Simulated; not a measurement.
## Optical spectrum of K, level by level

Aim: to see which settings the spectrum of K depends on, and what each costs. The cell comes from an older database entry, whose edges can differ from later determinations, mostly by under a per cent.

Calculated with an electronic-structure code; DFT, PBE, plane-wave PAW, default files, scalar-relativistic, independent-particle optical response without local fields.

The database entry behind the starting cell lists a temperature near 5 K, so it need not match the best structure at ambient conditions.

**1. Set-up**

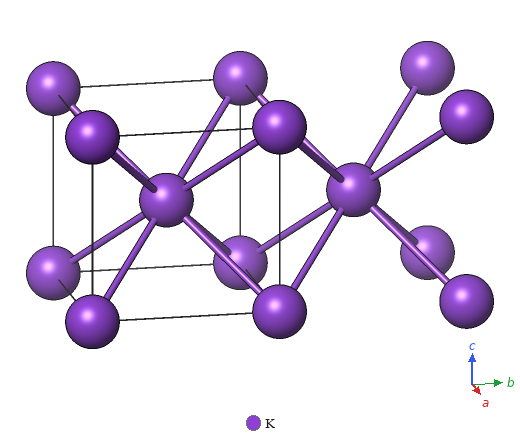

The starting structure, seen slightly off an axis (potassium purple). 1×2×1 cells are drawn. This picture shows the conventional cell, with its axes. Some periodic images of atoms are drawn too.

**2. Spectrum**

The spectrum is a sum over vertical transitions between filled and empty bands at the fixed density, so many empty bands are needed.

The input, input.yaml:

```yaml
crystal:
  lattice:
    - [-2.6125, 2.6125, 2.6125]
    - [2.6125, -2.6125, 2.6125]
    - [2.6125, 2.6125, -2.6125]
  atoms:
    - { symbol: K, position: [0.0, 0.0, 0.0] }
kpoints:
  mp_grid: { grid: [8, 8, 8] }
scf:
  occupations: { method: fermi_dirac, width: 0.05 }
hamiltonian:
  xc: pbe
  pseudopotentials: { kind: paw }
output:
  optics:
    e_range: [0, 20]
    de: 0.05
    sigma: 0.15
    drude_damping: 0.05
    nscf_kmesh: { grid: [10, 10, 10] }
    bands: { spectra_wanted_up_to: 20 }
```

Launch:

```bash
dft run input.yaml --threads 4 --pin off --max-ram 8192MiB --backend cpu --events-out ev --progress --plain --runs-dir out
```

Numbers of over 12 decimals in the logs are rounded to 6 here.

Log:

```text
[...]
Crystal: 1 atoms, lattice volume = 71.323 Å³
Basis set: ecut = 420 eV, 1433 PW (Γ)
Bands: 9, of which v1, the nominal top of the filled ones, is band 5 counted from 1 (4 counted from 0)
[...]
Space group: Im-3m (ITA 229), of the structure as read, at distance tolerance 4.1e-5 Å
k-points: 29 of 512
[...]
preconditioner: auto → none  [insulator: Δε(μ)=0.148 eV  Ē_g=4.115 eV  σ=0.050 eV  W_gap=0.63  n_scr=12 (ndim 8)  ℏωp=4.4 eV  f_vac=0.000  D(μ)=1.11/eV (n_scr^D=0)  ε∞_Penn≈2.1]
[...]
SCF 1 converged in 8 iterations: F = -1537.781205 eV  dr2 = 1.74e-12
[...]
SCF converged after 8 iterations
Free energy (F): -1537.781205 eV
[...]
Fermi energy:    1.922353 eV
[...]
(head of the table of spectra)
# intraband_term = drude
# n_periodic_directions = 3
# eps1_interband_at_0(xx yy zz xy xz yz) = 1.406999 1.406999 1.406999 -0.000000 0.000000 -0.000000
# eps1_interband_at_0_completed(xx yy zz) = 1.410692 1.410692 1.410692
# k_sum = mesh_cells
# eps2_relative_error = 0.0083
# drude_weight_relative_error = 0.0013
# eps1_interband_at_0_relative_error = 0.0075
# f_sum_interband_n_eff(xx yy zz) = 5.791525 5.791525 5.791525
# f_sum_interband_n_eff_momentum_only(xx yy zz) = 6.165606 6.165606 6.165606
# fermi_ev = 1.896687
# fermi_mp_grid = 10 10 10
# fermi_mp_shift = 0 0 0
# occupation_method = fermi_dirac
# smearing_width_ev = 5e-2
# drude_damping_ev = 5e-2
# drude_plasma_energy_squared_ev2(xx yy zz xy xz yz) = 17.786782 17.786782 17.786782 0.000000 -0.000000 0.000000
# drude_plasma_energy_ev(xx yy zz) = 4.217438 4.217438 4.217438
# f_sum_intraband_n_eff(xx yy zz) = 0.920051 0.920051 0.920051
# f_sum_n_eff(xx yy zz) = 6.711576 6.711576 6.711576 of n_electrons = 9.000000
```

Elapsed: 3.7 s, on 4 threads of Intel Xeon 6975P-C (Granite Rapids), shared host; peak memory 1 GiB.

Numbers from this step:

```
centre of weight of the strongest loss peak in the window : 3.700 eV
Drude plasma energy, first axis                           : 4.217 eV
bands summed                                              : 39
spectra valid up to                                       : 27.80 eV
program's estimate of the k-sum error in Im epsilon       : 0.83 %
electrons in the f-sum                                    : 6.712
```

The Im ε, any direction has structure finer than the step of the table below, so its rows give means over 2 eV, whole bins alone (the curve runs from 0.3 to 20 eV). Peaks (eV: height): 6.8: 0.252, 18.8: 0.870.

Table of Im ε, any direction by photon energy; means over each step:

```
photon energy (eV)  Im ε, any direction
                 2                0.324
                 4               0.0913
                 6                0.173
                 8                0.104
                10               0.0155
                12              0.00591
                14              0.00235
                16                0.153
                18                0.531
```

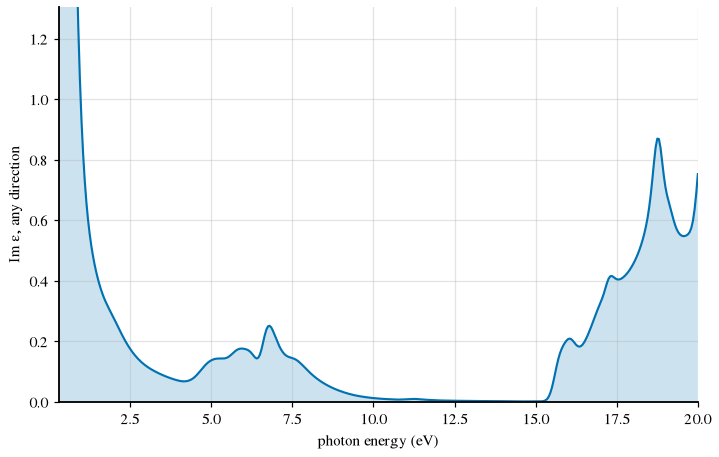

Im ε, any direction, plotted against photon energy.

**3. Functional LDA**

The cell stays as it is, so only the potential changes with the functional.

This step: DFT, LDA, plane-wave PAW, default files, scalar-relativistic, independent-particle optical response without local fields.

Changes to input.yaml since step 2:

```diff
@@ -12,3 +12,3 @@
 hamiltonian:
-  xc: pbe
+  xc: lda
   pseudopotentials: { kind: paw }
```

Log:

```text
[...]
Crystal: 1 atoms, lattice volume = 71.323 Å³
Basis set: ecut = 420 eV, 1433 PW (Γ)
Bands: 9, of which v1, the nominal top of the filled ones, is band 5 counted from 1 (4 counted from 0)
[...]
k-points: 29 of 512
[...]
SCF 1 converged in 8 iterations: F = -1496.239335 eV  dr2 = 2.50e-14
[...]
SCF converged after 8 iterations
Free energy (F): -1496.239335 eV
[...]
Fermi energy:    1.722485 eV
[...]
(head of the table of spectra)
# intraband_term = drude
# n_periodic_directions = 3
[...]
# eps1_interband_at_0_completed(xx yy zz) = 1.465984 1.465984 1.465984
# k_sum = mesh_cells
# eps2_relative_error = 0.0091
# drude_weight_relative_error = 0.0013
# eps1_interband_at_0_relative_error = 0.0094
# f_sum_interband_n_eff(xx yy zz) = 5.774663 5.774663 5.774663
# f_sum_interband_n_eff_momentum_only(xx yy zz) = 6.191839 6.191839 6.191839
# fermi_ev = 1.697223
# fermi_mp_grid = 10 10 10
# fermi_mp_shift = 0 0 0
# occupation_method = fermi_dirac
# smearing_width_ev = 5e-2
# drude_damping_ev = 5e-2
[...]
# drude_plasma_energy_ev(xx yy zz) = 4.218196 4.218196 4.218196
# f_sum_intraband_n_eff(xx yy zz) = 0.920381 0.920381 0.920381
# f_sum_n_eff(xx yy zz) = 6.695045 6.695045 6.695045 of n_electrons = 9.000000
```

Elapsed: 3.7 s, on 4 threads; peak memory 1 GiB.

This step gave:

```
centre of weight of the strongest loss peak in the window : 3.717 eV
Drude plasma energy, first axis                           : 4.218 eV
spectra valid up to                                       : 27.78 eV
program's estimate of the k-sum error in Im epsilon       : 0.91 %
electrons in the f-sum                                    : 6.695
```

The Im ε has structure finer than the step of the table below, so its rows give means over 1 eV, whole bins alone (the curve runs from 0.3 to 20 eV). Peaks (eV: height): base run 6.8: 0.252, 18.8: 0.870; functional LDA 6.7: 0.249, 18.6: 0.942.

The runs together. Table of Im ε by photon energy; means over each step:

```
photon energy (eV)  base run  functional LDA
                 1      1.64            1.68
                 2     0.279           0.347
                 3     0.123           0.150
                 4    0.0752          0.0907
                 5     0.128           0.139
                 6     0.163           0.177
                 7     0.194           0.178
                 8     0.102          0.0822
                 9    0.0367          0.0285
                10    0.0134          0.0102
                11   0.00874         0.00834
                12   0.00545         0.00539
                13   0.00319         0.00319
                14   0.00239         0.00247
                15   0.00558          0.0107
                16     0.171           0.194
                17     0.325           0.358
                18     0.475           0.554
                19     0.699           0.724
```

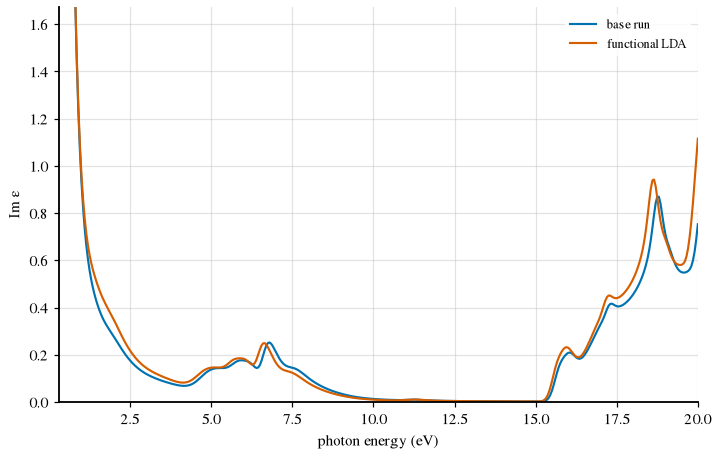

Im ε, plotted against photon energy.

The Drude plasma energy along the first axis stays at 4.22 eV and the centre of weight of the strongest loss peak goes from 3.70 to 3.72 eV, at about the same cost.

**4. Functional r2SCAN**

Against step 2, at the same geometry, the functional and the cutoff change.

One rung up from the GGA: a meta-GGA.

This step: DFT, r2SCAN, plane-wave PAW, default files, scalar-relativistic, independent-particle optical response without local fields.

Changes to input.yaml since step 3:

```diff
@@ -12,3 +12,3 @@
 hamiltonian:
-  xc: lda
+  xc: r2scan
   pseudopotentials: { kind: paw }
```

Total energies of two functionals don't compare. The cutoff isn't typed and follows the default for these files.

Log:

```text
[...]
Crystal: 1 atoms, lattice volume = 71.323 Å³
Basis set: ecut = 500 eV, 1865 PW (Γ), exchange–correlation on 144×144×144 points (64 copies of the dense FFT grid, shifted against one another)
Bands: 9, of which v1, the nominal top of the filled ones, is band 5 counted from 1 (4 counted from 0)
[...]
k-points: 29 of 512
[...]
SCF 1 converged in 7 iterations: F = -1542.472311 eV  dr2 = 1.41e-12
[...]
SCF converged after 7 iterations
Free energy (F): -1542.472311 eV
[...]
Fermi energy:    1.977989 eV
[...]
(head of the table of spectra)
# intraband_term = drude
# n_periodic_directions = 3
[...]
# eps1_interband_at_0_completed(xx yy zz) = 1.322185 1.322185 1.322185
# k_sum = mesh_cells
# eps2_relative_error = 0.0072
# drude_weight_relative_error = 0.0013
# eps1_interband_at_0_relative_error = 0.0037
# f_sum_interband_n_eff(xx yy zz) = 6.112826 6.112826 6.112826
# f_sum_interband_n_eff_momentum_only(xx yy zz) = 5.894060 5.894060 5.894060
# fermi_ev = 1.947972
# fermi_mp_grid = 10 10 10
# fermi_mp_shift = 0 0 0
# occupation_method = fermi_dirac
# smearing_width_ev = 5e-2
# drude_damping_ev = 5e-2
[...]
# drude_plasma_energy_ev(xx yy zz) = 4.356964 4.356964 4.356964
# f_sum_intraband_n_eff(xx yy zz) = 0.981934 0.981934 0.981934
# f_sum_n_eff(xx yy zz) = 7.094760 7.094760 7.094760 of n_electrons = 9.000000
```

Run time: 7.2 s. Hardware: 4 threads; peak memory 1.2 GiB.

Numbers from this step:

```
centre of weight of the strongest loss peak in the window : 3.813 eV
Drude plasma energy, first axis                           : 4.357 eV
spectra valid up to                                       : 30.02 eV
program's estimate of the k-sum error in Im epsilon       : 0.72 %
electrons in the f-sum                                    : 7.095
```

The Im ε has structure finer than the step of the table below, so its rows give means over 1 eV, whole bins alone (the curve runs from 0.3 to 20 eV). Peaks (eV: height): base run 6.8: 0.252, 18.8: 0.870; functional r2SCAN 7.4: 0.256, 19.8: 0.775.

The runs together. The Im ε by photon energy; means over each step:

```
photon energy (eV)  base run  functional r2SCAN
                 1      1.64               1.70
                 2     0.279              0.186
                 3     0.123             0.0864
                 4    0.0752             0.0515
                 5     0.128             0.0710
                 6     0.163              0.151
                 7     0.194              0.176
                 8     0.102              0.185
                 9    0.0367             0.0945
                10    0.0134             0.0368
                11   0.00874             0.0153
                12   0.00545            0.00857
                13   0.00319            0.00634
                14   0.00239            0.00333
                15   0.00558            0.00248
                16     0.171             0.0365
                17     0.325              0.175
                18     0.475              0.321
                19     0.699              0.423
```

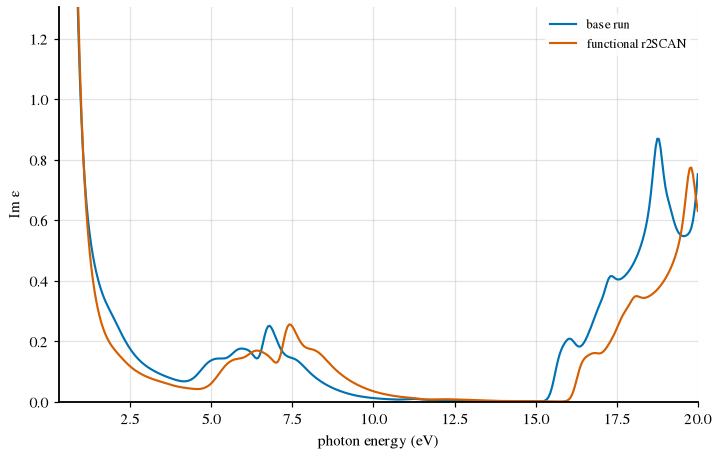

Im ε, plotted against photon energy.

The Drude plasma energy along the first axis goes from 4.22 to 4.36 eV and the centre of weight of the strongest loss peak goes from 3.70 to 3.81 eV, at 1.9 times the base run's time.

**5. Runs side by side**

Times are for 4 threads of Intel Xeon 6975P-C (Granite Rapids), shared host. The series side by side:

```
no.                run  Drude plasma energy, first axis (eV)  centre of weight of the strongest loss peak in the window (eV)   time  memory (GiB)
  1           spectrum                                 4.217                                                           3.700  3.7 s           1.0
  2     functional LDA                                 4.218                                                           3.717  3.7 s           1.0
  3  functional r2SCAN                                 4.357                                                           3.813  7.2 s           1.2
```

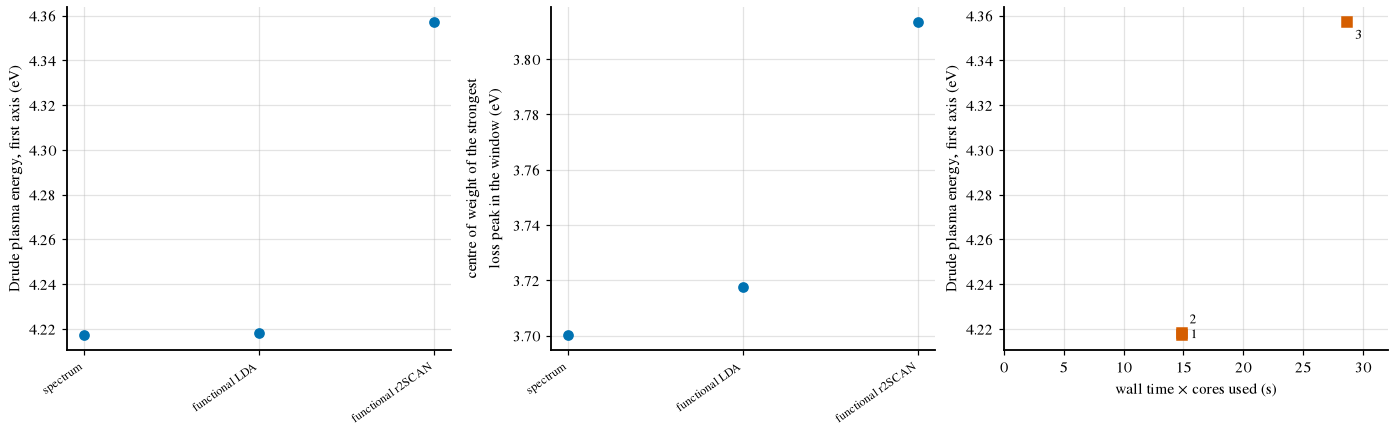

The series as plots; the last panel sets the first result against cost, with the runs numbered as in the table.

**6. Outcome**

```json
{
  "Drude plasma energy, first axis": "4.22 eV",
  "centre of weight of the strongest loss peak in the window, first axis": "3.70 eV"
}
```

What this shows: The Drude plasma energy along the first axis moves most in “functional r2SCAN” (+3 %). It changes by under 1 % in “functional LDA”. Along x the bare Drude plasma energy is 4.2 eV; Re ε first rises through zero at 3.70 eV. Across the runs of step 5 the Drude plasma energy, first axis runs from 4.22 eV (spectrum) to 4.36 eV (functional r2SCAN). In the base run ε includes the program's bounded estimate of what the bands above those summed add. The carriers' damping of 0.05 eV is typed, not computed; at 0.8 eV the carriers give 99 % of Im ε along the first axis; the rest comes from the sum over bands, which at low energy also holds close bands and the noise of the mesh. The Fermi-Dirac width of 0.05 eV acts as an electron temperature of 580 K in the carriers' term.

[Logs are printed without paths, hosts, clocks, repeated set-up lines and the standing remarks that a program may print on its own settings, such as how far it seeks lower states.]

[Hosts, paths, dates, database ids (printed as entryN), source tags and the programs' standing remarks are cut or masked in the printed files.]
